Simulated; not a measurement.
# Monolayer MoSe2: simulated STM, part 2 of 2

The task: relax monolayer MoSe2 and compute the vacuum tail of its states by energy, as an STM tip samples it.

DFT PBE+D3(BJ), scalar-relativistic, plane waves, PAW. The steps go on from the part before.

## (4) Relaxing the atoms

File input.yaml:

```yaml
crystal:
  lattice:
    - [3.28225844, 2.9e-09, 0.0]
    - [-1.6411292225, 2.8425191894, 0.0]
    - [0.0, 0.0, 20.3508500812]
  atoms:
    - { symbol: Se, position: [0.3333333333, 0.6666666667, 0.4176729702] }
    - { symbol: Mo, position: [0.0, 0.0, 0.5000007331] }
    - { symbol: Se, position: [0.3333333333, 0.6666666667, 0.5823270298] }
basis:
  ecutwfc: 420
  fft_grid_basis: typed
kpoints:
  mp_grid: { grid: [9, 9, 1] }
hamiltonian:
  xc: pbe
  dispersion: d3bj
scf:
  occupations: { method: gaussian, width: 0.05 }
output:
  forces: true
  eigenvalues: true
efield:
  axis: 3
  dipole_correction: true
  ramp_width: 0.04
relax:
  adjacent_minimum: "off"
  f_tol: 0.04
  max_steps: 40
```

On the command line:

```sh
> dft run input.yaml --threads 1 --pin off --max-ram 2211MiB --backend cpu --events-out ev --progress --plain --runs-dir out
```

Standard output, cut to the lines that bear on the results:

```text
Warning: RAYON_NUM_THREADS=1 ignored (pool sized by the plan → 1); use --threads N
[...]
Pseudopotentials: kind: paw
Pseudopotential: Se, paw, valence charge 16, recommended cutoff 420 eV (normal), Se.paw
Pseudopotential: Mo, paw, valence charge 14, recommended cutoff 420 eV (normal), Mo.paw
Functional definition: PBE
[...]
Crystal: 3 atoms, lattice volume = 189.871 Å³
Basis set: ecut = 420 eV, 3789 PW (Γ), exchange–correlation on 48×48×288 points (8 copies of the dense FFT grid, shifted against one another)
Bands: 28, of which v1, the nominal top of the filled ones, is band 23 counted from 1 (22 counted from 0)
Symmetry: 6 space group operations
k-points: 12 of 81 (time reversal used)
[...]
Free energy (F): -15897.258660 eV
[...]
E sigma→0 (E₀):  -15897.258660 eV
Fermi energy:    1.029446 eV
Dipole field:    D = 0.000019 V/Å  (p = 0.000020 e·Å, saw-weighted, corrected)
Work function:   Φ+ = 4.4986 eV   Φ− = 4.4990 eV
Levels:          The Fermi level and band energies are counted from a zero that moves with the ramp; work functions are not
[...]
--- Forces (eV/Å), atoms counted from 1 ---
  atom   1  Se    -0.00000000    -0.00000000     0.00644884
  atom   2  Mo     0.00000000     0.00000000    -0.00041759
  atom   3  Se    -0.00000000    -0.00000000    -0.00604488
[...]
--- Band table (eV; the first three rows and the last of 12) ---
[...]
--- Relaxed structure (2 steps of the walk, 2 accepted, 0 SCFs on fresh bases) ---
  F+E_penalty+E_count = -15897.25866035 eV   max|allowed force component| = 6.453e-3 eV/Å
  atoms:
    - { symbol: Se, position: [0.3333333333333334, 0.6666666666666666, 0.41767297020000005] }
    - { symbol: Mo, position: [-3.0814879110195774e-33, -2.8783559898885975e-17, 0.5000007331000001] }
    - { symbol: Se, position: [0.3333333333333334, 0.6666666666666666, 0.5823270298000001] }
```

Run time: 12 s. Hardware: 1 thread of Arm Neoverse V1, shared host; peak memory 0.39 GiB.

Relaxation path:

```
step  E - E(step 1) (eV/cell)  largest force component (eV/Å)
   1                   0.0000                          0.0074
   2                   0.0000                          0.0065
```

Step 1 is the start.

From the log: gap on the mesh 1.56 eV.

## (5) Densities by energy window

The windows are in eV from the zero of bias; a denser mesh resolves them.

input.yaml, as its differences from that of step 4:

```diff
@@ -13,3 +13,3 @@
 kpoints:
-  mp_grid: { grid: [9, 9, 1] }
+  mp_grid: { grid: [24, 24, 1] }
 hamiltonian:
@@ -22,2 +22,16 @@
   eigenvalues: true
+  band_densities:
+    - { e_range: [-2.8, -2.0] }
+    - { e_range: [-2.0, -1.4] }
+    - { e_range: [-1.4, -1.05] }
+    - { e_range: [-1.05, 0.0] }
+    - { e_range: [0.0, 1.05] }
+    - { e_range: [1.05, 1.4] }
+    - { e_range: [1.4, 2.0] }
+    - { e_range: [2.0, 2.6] }
+  band_residual_tolerance: 1.0e-05
+  write_potential: true
+  elf: true
+  write_density: true
+  volumetric_format: npy
 efield:
@@ -26,5 +40,7 @@
   ramp_width: 0.04
-relax:
-  adjacent_minimum: "off"
-  f_tol: 0.04
-  max_steps: 40
+checkpoint:
+  read: start.run
+  write: ck
+  compress: false
+  write_wavefunctions: false
+  write_every: 100000
```

On the command line:

```sh
> dft run input.yaml --threads 1 --pin off --max-ram 2211MiB --backend cpu --events-out ev --progress --plain --runs-dir out
```

Standard output, cut to the lines that bear on the results:

```text
Warning: RAYON_NUM_THREADS=1 ignored (pool sized by the plan → 1); use --threads N
[...]
[... 4 set-up lines as earlier in the session ...]
[...]
Crystal: 3 atoms, lattice volume = 189.871 Å³
Basis set: ecut = 420 eV, 3789 PW (Γ), exchange–correlation on 48×48×288 points (8 copies of the dense FFT grid, shifted against one another)
Bands: 28, of which v1, the nominal top of the filled ones, is band 23 counted from 1 (22 counted from 0)
[... 1 set-up line as earlier in the session ...]
k-points: 61 of 576 (time reversal used)
[...]
Stability of the state it starts from, as read at its close in the unpolarized treatment: not read negative (Ritz values of 1 − χ₀K, real part plus size of imaginary part, from 1.2 to 4.2, by its mixing steps under the symmetry group of the SCF that read it)
[...]
WARN: The input density's exchange-correlation potential varies sharply where the density is thin. Do not read a vacuum level from v_tot or v_xc, or from such a field of the output density. On a cell that repeats whose density bears no net charge and no dipole along the vacuum's axis use [...]
Levels:          The Fermi level and band energies are counted from a zero that moves with the ramp; work functions are not
[...]
--- Forces (eV/Å), atoms counted from 1 ---
  atom   1  Se    -0.00000000    -0.00000000     0.00649654
  atom   2  Mo     0.00000000     0.00000000    -0.00049412
  atom   3  Se    -0.00000000    -0.00000000    -0.00605694
[...]
--- Band table (eV; the first three rows and the last of 61) ---
[...]
--- Band densities, each state counted as filled ---
  window                                       electrons  max residual (eV)  cut levels
  e_range: [-2.8, -2]                           2.659722             3.5e-9           0
  e_range: [-2, -1.4]                           1.642361             3.5e-9           0
  e_range: [-1.4, -1.05]                        1.076389             3.4e-9           0
  e_range: [-1.05, 0]                           0.194444             3.5e-9           0
  e_range: [0, 1.05]                            0.881944             3.5e-6           0
  e_range: [1.05, 1.4]                          1.197917             3.0e-6           0
  e_range: [1.4, 2]                             2.642361             2.8e-6           0
  e_range: [2, 2.6]                             1.270833             2.7e-6           0
```

Wall time 64 s (1 thread of Arm Neoverse V1, shared host); peak memory 0.57 GiB.

Read from this run: gap on the mesh 1.56 eV.

band_densities.tsv:

```
# window	n_electrons	max_residual_ev	n_cut_levels
# fermi_ev = 1.029579
# range_zeros_ev = 1.029579
# range_zeros_ev: from where a range's energies are measured, in spin up and in spin down where the run solves two channels
e_range_-2.8_-2	2.659722	3.526e-9	0
e_range_-2_-1.4	1.642361	3.526e-9	0
e_range_-1.4_-1.05	1.076389	3.355e-9	0
e_range_-1.05_0	0.194444	3.488e-9	0
e_range_0_1.05	0.881944	3.456e-6	0
e_range_1.05_1.4	1.197917	2.998e-6	0
e_range_1.4_2	2.642361	2.837e-6	0
e_range_2_2.6	1.270833	2.674e-6	0
```

## (6) Simulated images

Tersoff–Hamann simulation (s-wave tip); biases are sample biases. Zero bias lies in the gap, 0.78 eV above the top filled level.

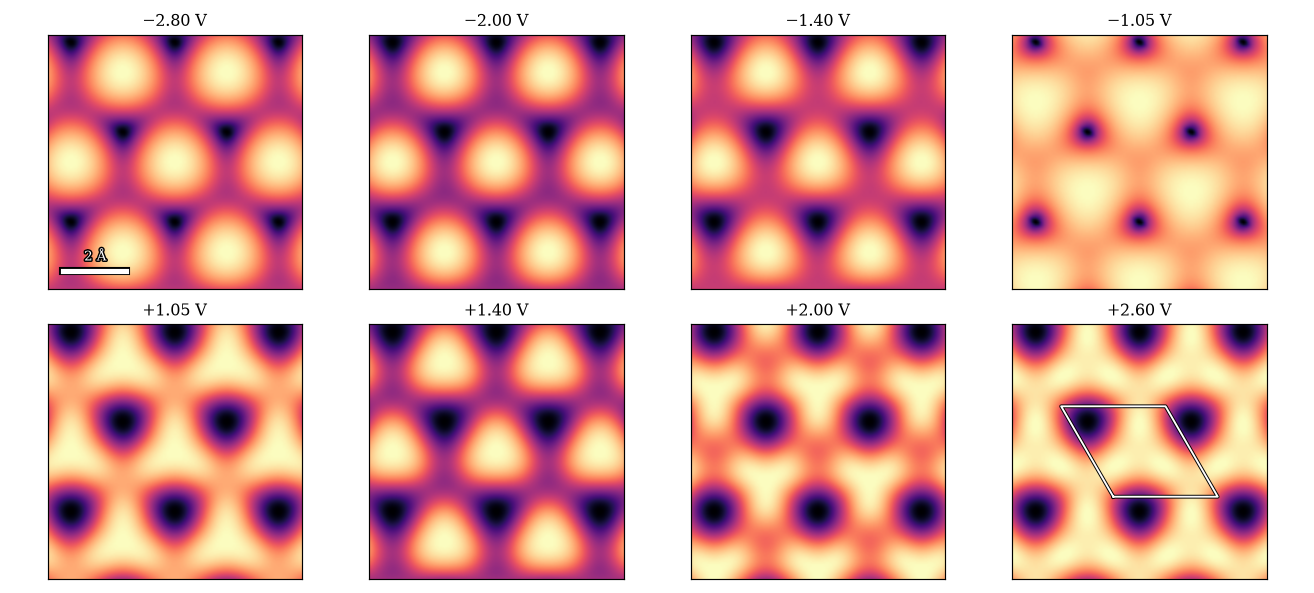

Constant-current images of monolayer MoSe2 at 8 sample biases, each on its own colour scale; the last shows the surface cell.

*How do the images change with bias?*

```json
{"bias": "−2.80 V", "set point (e/Å³)": "8.0 × 10⁻⁴", "corrugation": "88 pm", "brightest over": "top Se atoms"}
{"bias": "−2.00 V", "set point (e/Å³)": "4.9 × 10⁻⁴", "corrugation": "62 pm", "brightest over": "top Se atoms"}
{"bias": "−1.40 V", "set point (e/Å³)": "1.8 × 10⁻⁴", "corrugation": "52 pm", "brightest over": "top Se atoms"}
{"bias": "−1.05 V", "set point (e/Å³)": "6.3 × 10⁻⁶", "corrugation": "1.5 Å", "brightest over": "hollow sites"}
{"bias": "+1.05 V", "set point (e/Å³)": "4.8 × 10⁻⁴", "corrugation": "9 pm", "brightest over": "top Se atoms"}
{"bias": "+1.40 V", "set point (e/Å³)": "8.4 × 10⁻⁴", "corrugation": "8 pm", "brightest over": "top Se atoms"}
{"bias": "+2.00 V", "set point (e/Å³)": "1.7 × 10⁻³", "corrugation": "10 pm", "brightest over": "hollow sites"}
{"bias": "+2.60 V", "set point (e/Å³)": "2.2 × 10⁻³", "corrugation": "12 pm", "brightest over": "hollow sites"}
```

The slab has a gap of 1.56 eV on its k-mesh, so no current flows between −0.78 V and +0.78 V.

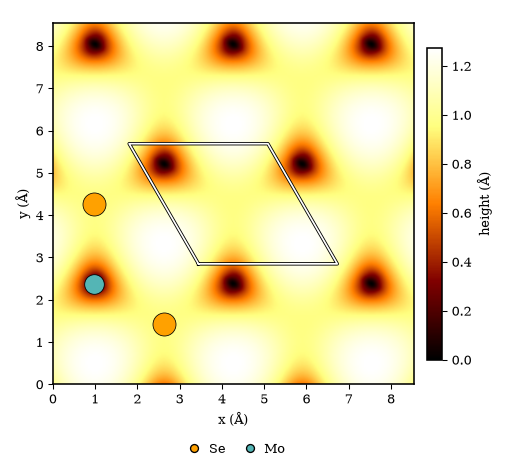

Constant-current image at a set point of 5.0 × 10⁻⁸ e/Å³, bias −1.05 V (filled states); exposed atoms are drawn over one corner and one cell is outlined.

The brightest spots lie over hollow sites; the darkest points are over the Mo atoms about 1.7 Å below the slab's top atoms. The corrugation is 1.3 Å at a mean tip height of 3.9 Å.

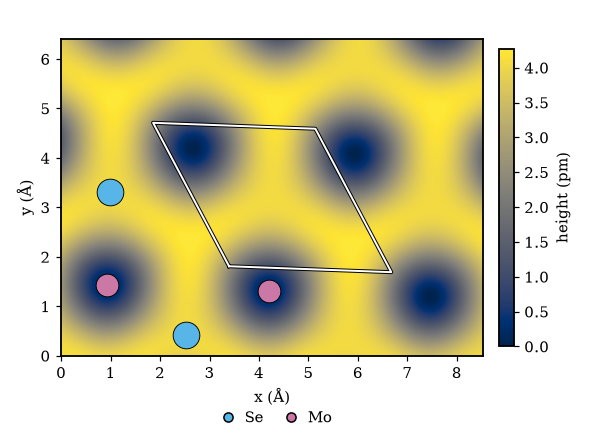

Constant-current image at a set point of 1.7 × 10⁻⁴ e/Å³, bias +1.05 V (empty states); exposed atoms are drawn over one corner and one cell is outlined.

The brightest spots lie over hollow sites and the top Se atoms; the darkest points are over the Mo atoms about 1.7 Å below the slab's top atoms. The corrugation is 4 pm at a mean tip height of 3.0 Å. So weak a contrast depends on the k-mesh and on the tip.

## (7) Decay, spin and depth

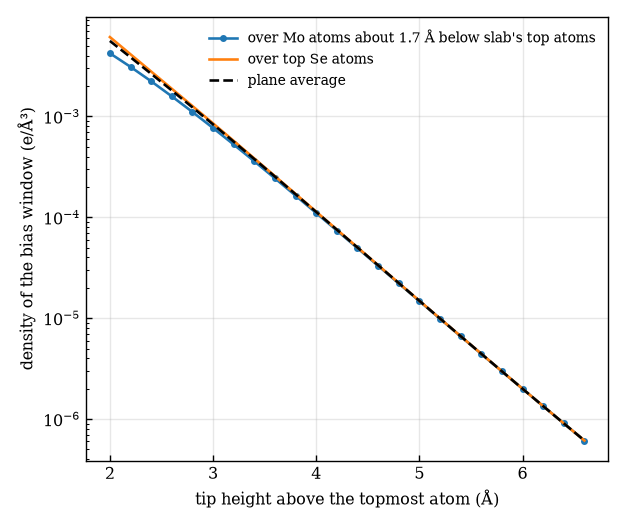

Approach curves over monolayer MoSe2 at a sample bias of +2.60 V.

*How fast does the current decay, and what apparent barrier height does that imply?*

Near 4 Å the plane average falls as exp(−2.02 z/Å), a factor of 7.6 per ångström, which gives an apparent barrier of 3.9 eV (0.952 eV Å² times the slope squared). The vacuum level lies 4.50 eV above zero bias.

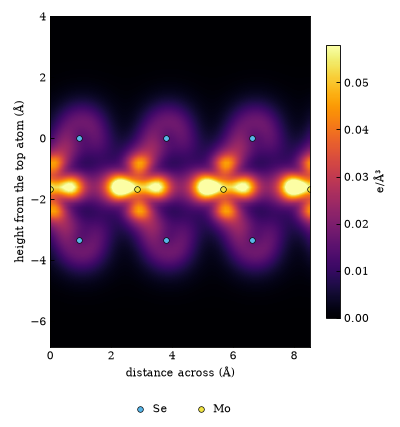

Density of all states between −1.40 and −1.05 eV from the zero of bias in the gap in monolayer MoSe2: side view, averaged along the second cell vector.

The density is that of the smooth PAW orbitals, smoothed near the nuclei.

*How is this energy window spread over the atomic planes?*

The window holds 1.1 states per cell. Shares by plane, top to bottom: Se 23 %, Mo 55 %, Se 23 %. 

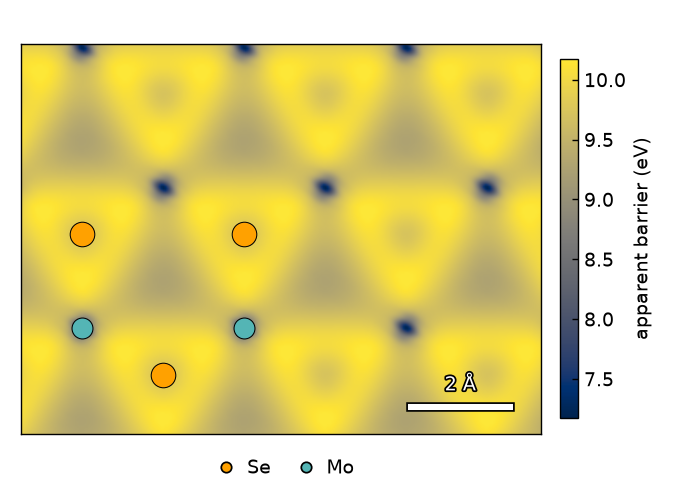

Map of the apparent barrier height, 0.952 eV Å² × (d ln I/dz)², 3.0 Å above monolayer MoSe2 at −1.05 V; lighter colours are higher.

*Where is the apparent barrier highest and lowest, and over what range?*

It is highest, 10.2 eV, over points between Se and Mo atoms (bridge), and lowest, 7.2 eV, over the Mo atoms about 1.7 Å below the slab's top atoms. The vacuum level lies 4.50 eV above zero bias.

## (8) Outcome

This closing draws on all 2 parts.

```
                             quantity    value
vacuum level over zero bias, top face  4.50 eV
          gap of the slab on its mesh  1.56 eV
 corrugation at −1.05 V, tip 3.9 Å up    1.3 Å
 corrugation at +1.05 V, tip 3.0 Å up     4 pm
```

In words: At −1.05 V the brightest spots lie over hollow sites; the darkest points are over the Mo atoms about 1.7 Å below the slab's top atoms. At +1.05 V the brightest spots lie over hollow sites and the top Se atoms; the darkest points are over the Mo atoms about 1.7 Å below the slab's top atoms. A real tip's own states and forces would change the contrast.
